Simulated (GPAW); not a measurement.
## MoS2 (P6_3/mmc): changed settings of a GW run in GPAW

A base run on MoS2 (P6_3/mmc), then changed inputs.

Main program and level: GPAW 26.7.0; LDA and many-body steps on it, plane waves.

The database entry behind the starting cell differs from later determinations by our own check (about 0.3 % long), so it need not match the best structure at ambient conditions.

## Step 1: Set-up

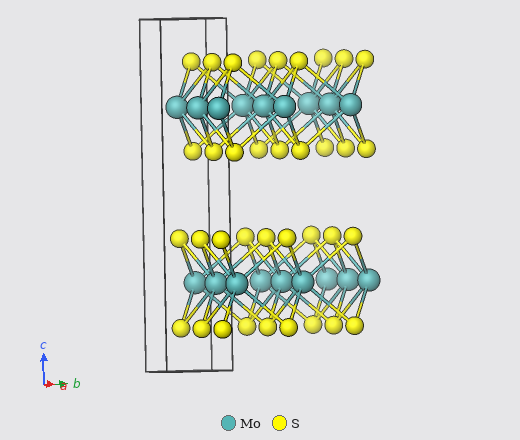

The cell as given, slightly off an axis (molybdenum teal, sulfur yellow). 3×3×1 cells are drawn.

As a file:

```cif
data_structure
_symmetry_space_group_name_H-M 'P6_3/mmc'
_symmetry_Int_Tables_number 194
_cell_length_a 3.1690
_cell_length_b 3.1690
_cell_length_c 12.3240
_cell_angle_alpha 90.000
_cell_angle_beta 90.000
_cell_angle_gamma 120.000
_cell_volume 107.18
loop_
_atom_site_label
_atom_site_type_symbol
_atom_site_symmetry_multiplicity
_atom_site_Wyckoff_symbol
_atom_site_fract_x
_atom_site_fract_y
_atom_site_fract_z
_atom_site_occupancy
Mo1 Mo 2 c 0.33333 0.66667 0.25000 1
S1 S 4 f 0.33333 0.66667 0.62300 1
```

The cell and positions come from the Crystallography Open Database and are kept as given unless a step says otherwise.

## Step 2: Base

This step: GPAW 26.7.0; G0W0 on LDA, plane waves, PAW.

G0W0 replaces the xc potential by the self-energy, built once from these orbitals. Only a window of levels is corrected, while the sums run over the empty bands that the input names.

The input, run.py:

```python
import json
import numpy as np
from gpaw.mpi import world
from gpaw.response.g0w0 import G0W0

gw = G0W0('full.gpw',
    filename='gw',
    kpts=[0, 4, 8],
    bands=(24, 28),
    ecut=60,
    nbands=113,
    integrate_gamma='WS',
    ppa=True)
gw.calculate()
res = {mode: {k: v for k, v in r.items() if k != 'sigma_eskwn'}
       for mode, r in gw.all_results.items()}

if world.rank == 0:
    with open('result.json', 'w') as f:
        json.dump(res, f, default=lambda x: x.tolist())
```

Run with:

```sh
$ mpirun -n 4 gpaw python run.py
```

Numbers of over 12 decimals in the logs are rounded to 6 here.

The log of the run:

```text
Using integrator: PointIntegrator
FrequencyGridDescriptor(from 0.000+0.000j to 0.000+27.211j eV, 2 points)
Nonperiodic BCs:  [False False False]
Using integrator: PointIntegrator
FrequencyGridDescriptor(from 0.000+0.000j to 0.000+27.211j eV, 2 points)
Nonperiodic BCs:  [False False False]
  ___  _ _ _
 |   || | | |
 | | || | | |
 |__ ||_____|
 |___|

BZ k-points: Symmetries present (total): 12

  [... matrices ...]
72 k-points: 6 x 6 x 2 Monkhorst-Pack grid + [1/12,1/12,1/4]
14 k-points in the irreducible part of the Brillouin zone
       k-points in crystal coordinates                weights
   0:     0.00000000    0.00000000    0.00000000          1/72
   1:     0.00000000    0.00000000    0.50000000          1/72
   2:     0.16666667    0.00000000    0.00000000          6/72
   3:     0.16666667    0.00000000    0.50000000          6/72
   4:     0.33333333   -0.16666667    0.00000000          6/72
   5:     0.33333333   -0.16666667    0.50000000          6/72
   6:     0.33333333    0.00000000    0.00000000          6/72
   7:     0.33333333    0.00000000    0.50000000          6/72
   8:     0.33333333    0.33333333    0.00000000          2/72
   9:     0.33333333    0.33333333    0.50000000          2/72
          ...
  13:     0.50000000    0.50000000    0.50000000          3/72

Distributing spins, k-points and bands (1 x 3 x 4) over 4 processes
Number of blocks: 1

Quasi particle states:
k-points (IBZ indices): [0, 4, 8]
Band range: (24, 28)
  [... matrices ...]
Computational parameters:
Plane wave cut-off: 60 eV
Number of bands: 113
Coulomb cutoff: None
Broadening: 0.1 eV

fxc modes: GW
Kernel: RPA
Using Godby-Needs plasmon-pole approximation:
  Fitting energy: i*E0, E0 = 1.000 Hartree
Summing all q:

Calculating screened Coulomb potential
No Coulomb truncation
FrequencyGridDescriptor(from 0.000+0.000j to 0.000+27.211j eV, 2 points)
Removing empty qpoint cache files...

Calculating chi0 body with:
    Ground state adapter containing:
    Number of spins: 1
    Number of kpoints: 72
    Number of irreducible kpoints: 14
    Number of completely occupied states: 26
    Number of partially occupied states: 26
    Occupied states memory: 6.3984375 M / cpu

    Linear response parametrization:
    q_c: [1.3877787807814457e-17, 1.3877787807814457e-17, 0.0]
    Number of frequency points: 2
    Planewave cutoff: 60.0
    Number of bands: 113
    Number of planewaves: 99
    Broadening (eta): 1e-06
    comm.size: 4
    kncomm.size: 4
    blockcomm.size: 1

    Memory estimate of potentially large arrays:
        chi0_wGG: 0.299103 M / cpu
Integrating chi0 body.

Symmetries of q_c:
    Direct symmetries (Uq -> q): 12
    Indirect symmetries (TUq -> q): 0
In total 12 allowed symmetries.

  [... matrices ...]
14 groups of equivalent kpoints. 80.555556% reduction.

Integral kind: response function
Integrating chi0 head and wings.

Symmetries of q_c:
    Direct symmetries (Uq -> q): 12
    Indirect symmetries (TUq -> q): 0
In total 12 allowed symmetries.

  [... matrices ...]
14 groups of equivalent kpoints. 80.555556% reduction.

Integral kind: response function wings

Calculating chi0 body with:
    Ground state adapter containing:
    Number of spins: 1
    Number of kpoints: 72
    Number of irreducible kpoints: 14
    Number of completely occupied states: 26
    Number of partially occupied states: 26
[... the further q-points ...]

Results:
f:      Occupation numbers
eps:     KS-eigenvalues [eV]
vxc:     KS vxc [eV]
exx:     Exact exchange [eV]
sigma:   Self-energies [eV]
dsigma:  Self-energy derivatives
Z:       Renormalization factors
qp:      QP-energies [eV]

k-point 0 (0): (0.000, 0.000, 0.000)                GW
band       f     eps     vxc     exx   sigma  dsigma       Z      qp
                                                                   GW
  24   1.000   6.787 -16.293 -18.450   2.449  -0.272   0.786   7.016
  25   1.000   7.947 -19.433 -19.675   1.306  -0.278   0.782   8.778
  26   0.000  10.024 -18.779 -13.861  -3.280  -0.274   0.785  11.310
  27   0.000  10.024 -18.779 -13.861  -3.280  -0.274   0.785  11.309

k-point 1 (4): (0.333, -0.167, 0.000)                GW
band       f     eps     vxc     exx   sigma  dsigma       Z      qp
                                                                   GW
  24   1.000   6.450 -18.686 -19.733   2.023  -0.284   0.779   7.210
  25   1.000   6.475 -18.796 -19.779   2.000  -0.285   0.778   7.266
[...]
k-point 2 (8): (0.333, 0.333, 0.000)                GW
band       f     eps     vxc     exx   sigma  dsigma       Z      qp
                                                                   GW
[...]
25   1.000   7.316 -19.379 -19.448   1.245  -0.278   0.782   8.235
  26   0.000   8.952 -20.859 -16.199  -2.755  -0.280   0.781  10.440
  27   0.000   8.952 -20.859 -16.199  -2.755  -0.280   0.781  10.440
```

Run time: 84 s. Hardware: 4 MPI ranks of Arm Neoverse V2, shared host; peak memory 2 GiB; 5.6 min of CPU time.

Numbers from this step:

| Quantity | Value |
| --- | --- |
| G0W0 gap on the points computed | 1.153 eV |
| least direct G0W0 gap on the computed points | 2.205 eV |
| Z at the valence top | 0.7822 |
| Z at the conduction bottom | 0.7899 |
| starting gap on the mesh | 0.8093 eV |
| k of the valence top | 0, 0, 0 |
| k of the conduction bottom | 0.3333, -0.1667, 0 |

The gap on the mesh goes from 0.81 eV to 1.15 eV, a correction of +0.34 eV.

## Step 3: More bands than the file holds

run.py: that of step 2 with these lines changed.

```diff
@@ -9,4 +9,4 @@
     bands=(24, 28),
-    ecut=60,
-    nbands=113,
+    ecut=80,
+    nbands=2094,
     integrate_gamma='WS',
```

Run with:

```sh
$ mpirun -n 4 gpaw python run.py
```

The log of the run:

```text
Using integrator: PointIntegrator
FrequencyGridDescriptor(from 0.000+0.000j to 0.000+27.211j eV, 2 points)
Nonperiodic BCs:  [False False False]
Using integrator: PointIntegrator
FrequencyGridDescriptor(from 0.000+0.000j to 0.000+27.211j eV, 2 points)
Nonperiodic BCs:  [False False False]
  ___  _ _ _
 |   || | | |
 | | || | | |
 |__ ||_____|
 |___|

BZ k-points: Symmetries present (total): 12

  [... matrices ...]
72 k-points: 6 x 6 x 2 Monkhorst-Pack grid + [1/12,1/12,1/4]
14 k-points in the irreducible part of the Brillouin zone
       k-points in crystal coordinates                weights
   0:     0.00000000    0.00000000    0.00000000          1/72
   1:     0.00000000    0.00000000    0.50000000          1/72
   2:     0.16666667    0.00000000    0.00000000          6/72
[...]
9:     0.33333333    0.33333333    0.50000000          2/72
          ...
  13:     0.50000000    0.50000000    0.50000000          3/72

Distributing spins, k-points and bands (1 x 3 x 4) over 4 processes
Number of blocks: 1

Quasi particle states:
k-points (IBZ indices): [0, 4, 8]
Band range: (24, 28)
  [... matrices ...]
Computational parameters:
Plane wave cut-off: 80 eV
Number of bands: 2094
Coulomb cutoff: None
Broadening: 0.1 eV

fxc modes: GW
Kernel: RPA
Using Godby-Needs plasmon-pole approximation:
  Fitting energy: i*E0, E0 = 1.000 Hartree
Summing all q:

Calculating screened Coulomb potential
No Coulomb truncation
FrequencyGridDescriptor(from 0.000+0.000j to 0.000+27.211j eV, 2 points)
Removing empty qpoint cache files...

Calculating chi0 body with:
    Ground state adapter containing:
    Number of spins: 1
    Number of kpoints: 72
    Number of irreducible kpoints: 14
    Number of completely occupied states: 26
    Number of partially occupied states: 26
    Occupied states memory: 6.3984375 M / cpu

    Linear response parametrization:
    q_c: [1.3877787807814457e-17, 1.3877787807814457e-17, 0.0]
    Number of frequency points: 2
    Planewave cutoff: 80.0
    Number of bands: 2094
    Number of planewaves: 167
    Broadening (eta): 1e-06
    comm.size: 4
    kncomm.size: 4
    blockcomm.size: 1

    Memory estimate of potentially large arrays:
        chi0_wGG: 0.851105 M / cpu
Integrating chi0 body.

Symmetries of q_c:
    Direct symmetries (Uq -> q): 12
    Indirect symmetries (TUq -> q): 0
In total 12 allowed symmetries.

  [... matrices ...]
14 groups of equivalent kpoints. 80.555556% reduction.

Integral kind: response function

--- the script ended with ---
AssertionError: Increase GS-nbands or decrease chi0-nbands!
```

Wall time 12 s (4 MPI ranks); peak memory 1.2 GiB.

The run stopped with an error after 12 s.

The program's words: AssertionError: Increase GS-nbands or decrease chi0-nbands!

The fault put into this input: more bands than the file holds.

## Step 4: Side by side

Times are wall times on 4 MPI ranks of Arm Neoverse V2, shared host, good to a factor of about two.

| run | mesh | bands | screening cutoff (eV) | DFT gap (eV) | gap on the mesh (eV) | direct (eV) | time |
| --- | --- | --- | --- | --- | --- | --- | --- |
| base | 6×6×2 | 113 | 60 | 0.809 | 1.153 | 2.205 | 84 s |

## Step 5: Outcome

| Item | Value |
| --- | --- |
| base | 1.153 eV |
| known limits | not at the basis limit; no spin-orbit coupling; coarse k mesh |

Bands and cutoff are finite, so the gap is not at the basis limit. The miss can reach some tenths of an eV and take either sign; the mesh is an error of its own. These stock PAW sets were not made for GW. In the G0W0 run levels were corrected at 3 k points alone, so a gap called «on the mesh» is the least over those, and an edge elsewhere would be missed. The 6×6×2 mesh is coarse for this cell, which bears on the long-range parts of exchange and screening. The many-body steps are scalar-relativistic: spin-orbit coupling is not in them.

[Paths, hosts, dates, memory and timing lines, banners, echoed tables and standing remarks are left out of the program output.]

[Logs are printed without paths, hosts, clocks, repeated set-up lines and the standing remarks that a program may print on its own settings, such as how far it seeks lower states.]

[Runs of the session that timed out or met a known fault of the program may be left out.]

[Hosts, paths, dates, database ids (printed as entryN), source tags and the programs' standing remarks are cut or masked in the printed files.]
